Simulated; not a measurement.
# AlBH₂ (singlet): B2PLYP, PBE-QIDH over a scan of the distance B1–H3, cc-pVDZ, part 2 of 2

Gaussian basis; cc-pVDZ, all electrons in the functionals, frozen cores in the correlation of double hybrids and RPA.

## 13. PBE-QIDH, 0.987 Å

in.yaml

```yaml
crystal:
  periodic: [false, false, false]
  atoms:
    - {symbol: B, position_ang: [0.000000, 0.004620, 1.487850]}
    - {symbol: Al, position_ang: [0.000000, 0.004620, -0.752601]}
    - {symbol: H, position_ang: [0.000000, 0.827118, 2.033439]}
    - {symbol: H, position_ang: [0.000000, -1.000360, 2.154486]}
basis:
  gaussian: {orbitals: cc-pVDZ}
magnetization: {spin_polarized: true, initial_magnetization: 0}
hamiltonian: {xc: {name: PBE-QIDH}}
correlation: {electrons: outside_noble_gas}
```

The run is started by

```console
$ dft run in.yaml --threads 1 --pin off --events-out ev --progress --plain --max-ram 2393MiB
```

The log of the run, cut to the lines that bear on the results:

```text
Functional definition: PBE-QIDH
  name "PBE-QIDH"
  cite "Brémond, Sancho-García, Pérez-Jiménez & Adamo, J. Chem. Phys. 141, 031101 (2014) doi:10.1063/1.4890314"
  cite "Perdew, Burke & Ernzerhof, Phys. Rev. Lett. 77, 3865 (1996) doi:10.1103/PhysRevLett.77.3865"
[...]
399 factors; integrals over basis functions are off by at most 1.1e-3 eV
[...]
mean field -7293.75117002 eV, -268.0404116160 hartree, gradient 1.8e-6 eV, S^2 0.536675; 10 other end points of the search recorded, 0 dependent functions left out
6 core orbitals not correlated: weight in the atoms' cores, before any rotation towards them, 1.000 or more for the frozen orbitals, at most 0.000 for the correlated occupied ones
reference -7293.75117999 eV, -268.0404119825 hartree; 4, 4 occupied and 32, 32 virtual orbitals, 399 factors
second order -3.62694667 eV of doubles, -0.00000000 eV of singles
Total energy: -7294.96016222 eV, -268.0848412598 hartree
```

Wall time 6 s (1 thread of Arm Neoverse V1, shared host).

From the report: ⟨S²⟩ of the determinant 0.537 (pure singlet: 0.00). The determinant is far from a pure spin state, so its energy mixes those of several spin states (harmless only where they are near-degenerate, as at dissociation).

## 14. PBE-QIDH, 1.107 Å

in.yaml

```yaml
crystal:
  periodic: [false, false, false]
  atoms:
    - {symbol: B, position_ang: [0.000000, 0.002088, 1.486171]}
    - {symbol: Al, position_ang: [0.000000, 0.002088, -0.754280]}
    - {symbol: H, position_ang: [0.000000, 0.924585, 2.098093]}
    - {symbol: H, position_ang: [0.000000, -1.002892, 2.152807]}
basis:
  gaussian: {orbitals: cc-pVDZ}
magnetization: {spin_polarized: true, initial_magnetization: 0}
hamiltonian: {xc: {name: PBE-QIDH}}
correlation: {electrons: outside_noble_gas}
```

Launched as before.

The log of the run, cut to the lines that bear on the results:

```text
Functional definition: PBE-QIDH
  name "PBE-QIDH"
  cite "Brémond, Sancho-García, Pérez-Jiménez & Adamo, J. Chem. Phys. 141, 031101 (2014) doi:10.1063/1.4890314"
  cite "Perdew, Burke & Ernzerhof, Phys. Rev. Lett. 77, 3865 (1996) doi:10.1103/PhysRevLett.77.3865"
[...]
400 factors; integrals over basis functions are off by at most 8.9e-4 eV
[...]
mean field -7294.46783505 eV, -268.0667485704 hartree, gradient 1.3e-6 eV, S^2 0.526417; 10 other end points of the search recorded, 0 dependent functions left out
6 core orbitals not correlated: weight in the atoms' cores, before any rotation towards them, 1.000 or more for the frozen orbitals, at most 0.000 for the correlated occupied ones
reference -7294.46784494 eV, -268.0667489337 hartree; 4, 4 occupied and 32, 32 virtual orbitals, 400 factors
second order -3.65754344 eV of doubles, -0.00000000 eV of singles
Total energy: -7295.68702609 eV, -268.1115530145 hartree
```

It took 6.5 s on 1 thread of Arm Neoverse V1, shared host.

From the report: ⟨S²⟩ of the determinant 0.526 (pure singlet: 0.00). The determinant is far from a pure spin state, so its energy mixes those of several spin states (harmless only where they are near-degenerate, as at dissociation).

## 15. PBE-QIDH, 1.206 Å

in.yaml

```yaml
crystal:
  periodic: [false, false, false]
  atoms:
    - {symbol: B, position_ang: [0.000000, 0.000000, 1.484785]}
    - {symbol: Al, position_ang: [0.000000, 0.000000, -0.755666]}
    - {symbol: H, position_ang: [0.000000, 1.004980, 2.151421]}
    - {symbol: H, position_ang: [0.000000, -1.004980, 2.151421]}
basis:
  gaussian: {orbitals: cc-pVDZ}
magnetization: {spin_polarized: true, initial_magnetization: 0}
hamiltonian: {xc: {name: PBE-QIDH}}
correlation: {electrons: outside_noble_gas}
```

Same command.

The log of the run, cut to the lines that bear on the results:

```text
Functional definition: PBE-QIDH
  name "PBE-QIDH"
  cite "Brémond, Sancho-García, Pérez-Jiménez & Adamo, J. Chem. Phys. 141, 031101 (2014) doi:10.1063/1.4890314"
  cite "Perdew, Burke & Ernzerhof, Phys. Rev. Lett. 77, 3865 (1996) doi:10.1103/PhysRevLett.77.3865"
[...]
401 factors; integrals over basis functions are off by at most 9.1e-4 eV
[...]
mean field -7294.61211937 eV, -268.0720509213 hartree, gradient 2.4e-6 eV, S^2 0.516200; 10 other end points of the search recorded, 0 dependent functions left out
6 core orbitals not correlated: weight in the atoms' cores, before any rotation towards them, 1.000 or more for the frozen orbitals, at most 0.000 for the correlated occupied ones
reference -7294.61212919 eV, -268.0720512821 hartree; 4, 4 occupied and 32, 32 virtual orbitals, 401 factors
second order -3.68534795 eV of doubles, -0.00000000 eV of singles
Total energy: -7295.84057851 eV, -268.1171959618 hartree
```

It took 6.5 s on 1 thread of Arm Neoverse V1, shared host.

From the report: ⟨S²⟩ of the determinant 0.516 (pure singlet: 0.00). The determinant is far from a pure spin state, so its energy mixes those of several spin states (harmless only where they are near-degenerate, as at dissociation).

## 16. PBE-QIDH, 1.350 Å

in.yaml

```yaml
crystal:
  periodic: [false, false, false]
  atoms:
    - {symbol: B, position_ang: [0.000000, -0.003039, 1.482770]}
    - {symbol: Al, position_ang: [0.000000, -0.003039, -0.757681]}
    - {symbol: H, position_ang: [0.000000, 1.121957, 2.229016]}
    - {symbol: H, position_ang: [0.000000, -1.008019, 2.149406]}
basis:
  gaussian: {orbitals: cc-pVDZ}
magnetization: {spin_polarized: true, initial_magnetization: 0}
hamiltonian: {xc: {name: PBE-QIDH}}
correlation: {electrons: outside_noble_gas}
```

Launched as before.

The log of the run, cut to the lines that bear on the results:

```text
Functional definition: PBE-QIDH
  name "PBE-QIDH"
  cite "Brémond, Sancho-García, Pérez-Jiménez & Adamo, J. Chem. Phys. 141, 031101 (2014) doi:10.1063/1.4890314"
  cite "Perdew, Burke & Ernzerhof, Phys. Rev. Lett. 77, 3865 (1996) doi:10.1103/PhysRevLett.77.3865"
[...]
400 factors; integrals over basis functions are off by at most 1.1e-3 eV
[...]
mean field -7294.42071863 eV, -268.0650170738 hartree, gradient 6.6e-6 eV, S^2 0.499434; 8 other end points of the search recorded, 0 dependent functions left out
6 core orbitals not correlated: weight in the atoms' cores, before any rotation towards them, 1.000 or more for the frozen orbitals, at most 0.000 for the correlated occupied ones
reference -7294.42072842 eV, -268.0650174336 hartree; 4, 4 occupied and 32, 32 virtual orbitals, 400 factors
second order -3.72669312 eV of doubles, -0.00000000 eV of singles
Total energy: -7295.66295946 eV, -268.1106685823 hartree
```

It took 4.9 s on 1 thread of Arm Neoverse V1, shared host.

From the report: ⟨S²⟩ of the determinant 0.499 (pure singlet: 0.00).

From 1.206 Å: +4.1 kcal/mol.

## 17. PBE-QIDH, 1.463 Å

in.yaml

```yaml
crystal:
  periodic: [false, false, false]
  atoms:
    - {symbol: B, position_ang: [0.000000, -0.005423, 1.481188]}
    - {symbol: Al, position_ang: [0.000000, -0.005423, -0.759263]}
    - {symbol: H, position_ang: [0.000000, 1.213739, 2.289898]}
    - {symbol: H, position_ang: [0.000000, -1.010403, 2.147824]}
basis:
  gaussian: {orbitals: cc-pVDZ}
magnetization: {spin_polarized: true, initial_magnetization: 0}
hamiltonian: {xc: {name: PBE-QIDH}}
correlation: {electrons: outside_noble_gas}
```

Same command.

The log of the run, cut to the lines that bear on the results:

```text
Functional definition: PBE-QIDH
  name "PBE-QIDH"
  cite "Brémond, Sancho-García, Pérez-Jiménez & Adamo, J. Chem. Phys. 141, 031101 (2014) doi:10.1063/1.4890314"
  cite "Perdew, Burke & Ernzerhof, Phys. Rev. Lett. 77, 3865 (1996) doi:10.1103/PhysRevLett.77.3865"
[...]
401 factors; integrals over basis functions are off by at most 1.2e-3 eV
[...]
mean field -7294.09026599 eV, -268.0528731632 hartree, gradient 4.3e-6 eV, S^2 0.485297; 8 other end points of the search recorded, 0 dependent functions left out
6 core orbitals not correlated: weight in the atoms' cores, before any rotation towards them, 1.000 or more for the frozen orbitals, at most 0.000 for the correlated occupied ones
reference -7294.09027583 eV, -268.0528735246 hartree; 4, 4 occupied and 32, 32 virtual orbitals, 401 factors
second order -3.75938313 eV of doubles, -0.00000000 eV of singles
Total energy: -7295.34340354 eV, -268.0989251186 hartree
```

It took 4.9 s on 1 thread of Arm Neoverse V1, shared host.

From the report: ⟨S²⟩ of the determinant 0.485 (pure singlet: 0.00).

From 1.206 Å: +11.5 kcal/mol.

## 18. PBE-QIDH, 1.700 Å

in.yaml

```yaml
crystal:
  periodic: [false, false, false]
  atoms:
    - {symbol: B, position_ang: [0.000000, -0.010424, 1.477871]}
    - {symbol: Al, position_ang: [0.000000, -0.010424, -0.762580]}
    - {symbol: H, position_ang: [0.000000, 1.406238, 2.417589]}
    - {symbol: H, position_ang: [0.000000, -1.015404, 2.144507]}
basis:
  gaussian: {orbitals: cc-pVDZ}
magnetization: {spin_polarized: true, initial_magnetization: 0}
hamiltonian: {xc: {name: PBE-QIDH}}
correlation: {electrons: outside_noble_gas}
```

Launched as before.

The log of the run, cut to the lines that bear on the results:

```text
Functional definition: PBE-QIDH
  name "PBE-QIDH"
  cite "Brémond, Sancho-García, Pérez-Jiménez & Adamo, J. Chem. Phys. 141, 031101 (2014) doi:10.1063/1.4890314"
  cite "Perdew, Burke & Ernzerhof, Phys. Rev. Lett. 77, 3865 (1996) doi:10.1103/PhysRevLett.77.3865"
[...]
403 factors; integrals over basis functions are off by at most 1.0e-3 eV
[...]
mean field -7293.20314645 eV, -268.0202721212 hartree, gradient 3.0e-6 eV, S^2 0.454580; 8 other end points of the search recorded, 0 dependent functions left out
6 core orbitals not correlated: weight in the atoms' cores, before any rotation towards them, 1.000 or more for the frozen orbitals, at most 0.000 for the correlated occupied ones
reference -7293.20315652 eV, -268.0202724914 hartree; 4, 4 occupied and 32, 32 virtual orbitals, 403 factors
second order -3.83325120 eV of doubles, -0.00000000 eV of singles
Total energy: -7294.48090692 eV, -268.0672289525 hartree
```

Wall time 5 s (1 thread of Arm Neoverse V1, shared host).

From the report: ⟨S²⟩ of the determinant 0.455 (pure singlet: 0.00).

From 1.206 Å: +31.4 kcal/mol.

## 19. PBE-QIDH, 1.926 Å

in.yaml

```yaml
crystal:
  periodic: [false, false, false]
  atoms:
    - {symbol: B, position_ang: [0.000000, -0.015192, 1.474708]}
    - {symbol: Al, position_ang: [0.000000, -0.015192, -0.765743]}
    - {symbol: H, position_ang: [0.000000, 1.589802, 2.539353]}
    - {symbol: H, position_ang: [0.000000, -1.020172, 2.141344]}
basis:
  gaussian: {orbitals: cc-pVDZ}
magnetization: {spin_polarized: true, initial_magnetization: 0}
hamiltonian: {xc: {name: PBE-QIDH}}
correlation: {electrons: outside_noble_gas}
```

Launched as before.

The log of the run, cut to the lines that bear on the results:

```text
Functional definition: PBE-QIDH
  name "PBE-QIDH"
  cite "Brémond, Sancho-García, Pérez-Jiménez & Adamo, J. Chem. Phys. 141, 031101 (2014) doi:10.1063/1.4890314"
  cite "Perdew, Burke & Ernzerhof, Phys. Rev. Lett. 77, 3865 (1996) doi:10.1103/PhysRevLett.77.3865"
[...]
404 factors; integrals over basis functions are off by at most 1.2e-3 eV
[...]
mean field -7292.32832734 eV, -267.9881231119 hartree, gradient 2.1e-6 eV, S^2 0.425734; 8 other end points of the search recorded, 0 dependent functions left out
6 core orbitals not correlated: weight in the atoms' cores, before any rotation towards them, 1.000 or more for the frozen orbitals, at most 0.000 for the correlated occupied ones
reference -7292.32833770 eV, -267.9881234927 hartree; 4, 4 occupied and 32, 32 virtual orbitals, 404 factors
second order -3.91941914 eV of doubles, -0.00000000 eV of singles
Total energy: -7293.63481074 eV, -268.0361354916 hartree
```

It took 5.5 s on 1 thread of Arm Neoverse V1, shared host.

From the report: ⟨S²⟩ of the determinant 0.426 (pure singlet: 0.00).

From 1.206 Å: +50.9 kcal/mol.

## 20. PBE-QIDH, 2.230 Å

in.yaml

```yaml
crystal:
  periodic: [false, false, false]
  atoms:
    - {symbol: B, position_ang: [0.000000, -0.021607, 1.470453]}
    - {symbol: Al, position_ang: [0.000000, -0.021607, -0.769998]}
    - {symbol: H, position_ang: [0.000000, 1.836720, 2.703142]}
    - {symbol: H, position_ang: [0.000000, -1.026587, 2.137089]}
basis:
  gaussian: {orbitals: cc-pVDZ}
magnetization: {spin_polarized: true, initial_magnetization: 0}
hamiltonian: {xc: {name: PBE-QIDH}}
correlation: {electrons: outside_noble_gas}
```

Same command.

The log of the run, cut to the lines that bear on the results:

```text
Functional definition: PBE-QIDH
  name "PBE-QIDH"
  cite "Brémond, Sancho-García, Pérez-Jiménez & Adamo, J. Chem. Phys. 141, 031101 (2014) doi:10.1063/1.4890314"
  cite "Perdew, Burke & Ernzerhof, Phys. Rev. Lett. 77, 3865 (1996) doi:10.1103/PhysRevLett.77.3865"
[...]
402 factors; integrals over basis functions are off by at most 1.5e-3 eV
[...]
mean field -7291.43563426 eV, -267.9553172463 hartree, gradient 2.1e-6 eV, S^2 0.788118; 13 other end points of the search recorded, 0 dependent functions left out
6 core orbitals not correlated: weight in the atoms' cores, before any rotation towards them, 1.000 or more for the frozen orbitals, at most 0.000 for the correlated occupied ones
reference -7291.43564535 eV, -267.9553176540 hartree; 4, 4 occupied and 32, 32 virtual orbitals, 402 factors
second order -3.46995966 eV of doubles, -0.00000000 eV of singles
Total energy: -7292.59229857 eV, -267.9978238758 hartree
```

Wall time 12 s (1 thread of Arm Neoverse V1, shared host).

From the report: ⟨S²⟩ of the determinant 0.788 (pure singlet: 0.00). The determinant is far from a pure spin state, so its energy mixes those of several spin states (harmless only where they are near-degenerate, as at dissociation).

From 1.206 Å: +74.9 kcal/mol.

## 21. PBE-QIDH, 2.688 Å

in.yaml

```yaml
crystal:
  periodic: [false, false, false]
  atoms:
    - {symbol: B, position_ang: [0.000000, -0.031270, 1.464043]}
    - {symbol: Al, position_ang: [0.000000, -0.031270, -0.776408]}
    - {symbol: H, position_ang: [0.000000, 2.208722, 2.949903]}
    - {symbol: H, position_ang: [0.000000, -1.036250, 2.130679]}
basis:
  gaussian: {orbitals: cc-pVDZ}
magnetization: {spin_polarized: true, initial_magnetization: 0}
hamiltonian: {xc: {name: PBE-QIDH}}
correlation: {electrons: outside_noble_gas}
```

Same command.

The log of the run, cut to the lines that bear on the results:

```text
Functional definition: PBE-QIDH
  name "PBE-QIDH"
  cite "Brémond, Sancho-García, Pérez-Jiménez & Adamo, J. Chem. Phys. 141, 031101 (2014) doi:10.1063/1.4890314"
  cite "Perdew, Burke & Ernzerhof, Phys. Rev. Lett. 77, 3865 (1996) doi:10.1103/PhysRevLett.77.3865"
[...]
401 factors; integrals over basis functions are off by at most 6.3e-4 eV
[...]
mean field -7290.92421105 eV, -267.9365227902 hartree, gradient 5.6e-6 eV, S^2 1.086367; 13 other end points of the search recorded, 0 dependent functions left out
6 core orbitals not correlated: weight in the atoms' cores, before any rotation towards them, 1.000 or more for the frozen orbitals, at most 0.000 for the correlated occupied ones
reference -7290.92422273 eV, -267.9365232193 hartree; 4, 4 occupied and 32, 32 virtual orbitals, 401 factors
second order -3.18795093 eV of doubles, -0.00000000 eV of singles
Total energy: -7291.98687304 eV, -267.9755748978 hartree
```

Run time: 11 s. Hardware: 1 thread of Arm Neoverse V1, shared host.

From the report: ⟨S²⟩ of the determinant 1.086 (pure singlet: 0.00). The determinant is far from a pure spin state, so its energy mixes those of several spin states (harmless only where they are near-degenerate, as at dissociation).

From 1.206 Å: +88.9 kcal/mol.

## 22. PBE-QIDH, 3.255 Å

in.yaml

```yaml
crystal:
  periodic: [false, false, false]
  atoms:
    - {symbol: B, position_ang: [0.000000, -0.043234, 1.456107]}
    - {symbol: Al, position_ang: [0.000000, -0.043234, -0.784344]}
    - {symbol: H, position_ang: [0.000000, 2.669257, 3.255390]}
    - {symbol: H, position_ang: [0.000000, -1.048214, 2.122743]}
basis:
  gaussian: {orbitals: cc-pVDZ}
magnetization: {spin_polarized: true, initial_magnetization: 0}
hamiltonian: {xc: {name: PBE-QIDH}}
correlation: {electrons: outside_noble_gas}
```

The command is unchanged.

The log of the run, cut to the lines that bear on the results:

```text
Functional definition: PBE-QIDH
  name "PBE-QIDH"
  cite "Brémond, Sancho-García, Pérez-Jiménez & Adamo, J. Chem. Phys. 141, 031101 (2014) doi:10.1063/1.4890314"
  cite "Perdew, Burke & Ernzerhof, Phys. Rev. Lett. 77, 3865 (1996) doi:10.1103/PhysRevLett.77.3865"
[...]
401 factors; integrals over basis functions are off by at most 6.4e-4 eV
[...]
mean field -7290.75826835 eV, -267.9304245085 hartree, gradient 2.6e-6 eV, S^2 1.185757; 16 other end points of the search recorded, 0 dependent functions left out
6 core orbitals not correlated: weight in the atoms' cores, before any rotation towards them, 1.000 or more for the frozen orbitals, at most 0.000 for the correlated occupied ones
reference -7290.75828070 eV, -267.9304249621 hartree; 4, 4 occupied and 32, 32 virtual orbitals, 401 factors
second order -3.12105717 eV of doubles, -0.00000000 eV of singles
Total energy: -7291.79863308 eV, -267.9686572072 hartree
```

Run time: 16 s. Hardware: 1 thread of Arm Neoverse V1, shared host.

From the report: ⟨S²⟩ of the determinant 1.186 (pure singlet: 0.00). The determinant is far from a pure spin state, so its energy mixes those of several spin states (harmless only where they are near-degenerate, as at dissociation).

From 1.206 Å: +93.2 kcal/mol.

## 23. PBE-QIDH, 4.124 Å

in.yaml

```yaml
crystal:
  periodic: [false, false, false]
  atoms:
    - {symbol: B, position_ang: [0.000000, -0.061569, 1.443944]}
    - {symbol: Al, position_ang: [0.000000, -0.061569, -0.796507]}
    - {symbol: H, position_ang: [0.000000, 3.375085, 3.723589]}
    - {symbol: H, position_ang: [0.000000, -1.066549, 2.110580]}
basis:
  gaussian: {orbitals: cc-pVDZ}
magnetization: {spin_polarized: true, initial_magnetization: 0}
hamiltonian: {xc: {name: PBE-QIDH}}
correlation: {electrons: outside_noble_gas}
```

Same command.

The log of the run, cut to the lines that bear on the results:

```text
Functional definition: PBE-QIDH
  name "PBE-QIDH"
  cite "Brémond, Sancho-García, Pérez-Jiménez & Adamo, J. Chem. Phys. 141, 031101 (2014) doi:10.1063/1.4890314"
  cite "Perdew, Burke & Ernzerhof, Phys. Rev. Lett. 77, 3865 (1996) doi:10.1103/PhysRevLett.77.3865"
[...]
402 factors; integrals over basis functions are off by at most 6.4e-4 eV
[...]
mean field -7290.71523594 eV, -267.9288430965 hartree, gradient 3.6e-7 eV, S^2 1.213011; 16 other end points of the search recorded, 0 dependent functions left out
6 core orbitals not correlated: weight in the atoms' cores, before any rotation towards them, 1.000 or more for the frozen orbitals, at most 0.000 for the correlated occupied ones
reference -7290.71524899 eV, -267.9288435759 hartree; 4, 4 occupied and 32, 32 virtual orbitals, 402 factors
second order -3.10448168 eV of doubles, -0.00000000 eV of singles
Total energy: -7291.75007621 eV, -267.9668727751 hartree
```

Run time: 16 s. Hardware: 1 thread of Arm Neoverse V1, shared host.

From the report: ⟨S²⟩ of the determinant 1.213 (pure singlet: 0.00). The determinant is far from a pure spin state, so its energy mixes those of several spin states (harmless only where they are near-degenerate, as at dissociation).

From 1.206 Å: +94.3 kcal/mol.

## 24. Against the wave-function levels

The yardstick is RCCSDT(Q), where the cluster series has nearly closed. It comes from earlier runs at the same points. Energies in kcal/mol, counted from 1.206 Å; blanks weren't run or aren't comparable.

| level | 0.987 Å | 1.107 Å | 1.206 Å | 1.350 Å | 1.463 Å | 1.700 Å | 1.926 Å | 2.230 Å | 2.688 Å | 3.255 Å | 4.124 Å |
| --- | --- | --- | --- | --- | --- | --- | --- | --- | --- | --- | --- |
| RCCSDT(Q) | 21.4 | 4.1 | 0.0 | 3.3 | 10.0 | 28.2 | 45.4 | 64.2 | 81.4 |  |  |
| B2PLYP | 20.3 | 3.6 | 0.0 | 3.8 | 10.8 | 29.7 | 48.1 | 71.1 | 86.8 | 92.5 | 94.2 |
| PBE-QIDH | 20.3 | 3.5 | 0.0 | 4.1 | 11.5 | 31.4 | 50.9 | 74.9 | 88.9 | 93.2 | 94.3 |

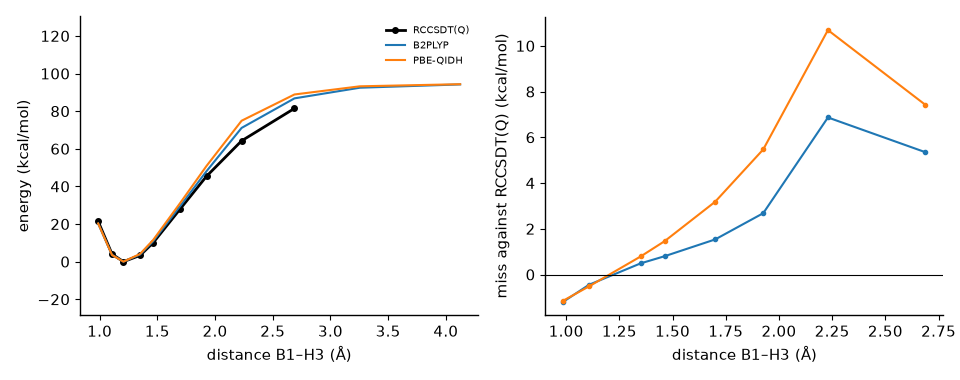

Left: the curves (the axis may cut off levels that run far away). Right: misses against RCCSDT(Q), in the same colours.

Largest miss and mean time a point (RCCSDT(Q) took 4.3 s a point; shared hosts):

| level | largest miss (kcal/mol) | where | time a point |
| --- | --- | --- | --- |
| B2PLYP | +6.9 | 2.230 Å | 6.6 s |
| PBE-QIDH | +10.7 | 2.230 Å | 8.5 s |

## 25. Summary of results

This closing draws on all 2 parts.

| quantity | value |
| --- | --- |
| span of the RCCSDT(Q) curve (points where it is known) | 81.4 kcal/mol |
| largest miss, B2PLYP | +6.9 kcal/mol (2.230 Å) |
| largest miss, PBE-QIDH | +10.7 kcal/mol (2.230 Å) |

**Reading.** Misses are known at 8 of 10 points at best, and only functionals with that many are ranked. Of the functionals, B2PLYP keep the smallest largest miss at the points compared (at most 6.9 kcal/mol) and PBE-QIDH strays most (10.7 kcal/mol, at 2.230 Å). B2PLYP, PBE-QIDH clearly break the spin symmetry at some points (⟨S²⟩ up to 1.21 above the pure value), so energy there is bought with a mixed spin. Functionals and the yardstick converge differently with the basis, so part of each miss in cc-pVDZ is the basis. The program flags that the yardstick's amplitudes may have other solutions at some points.
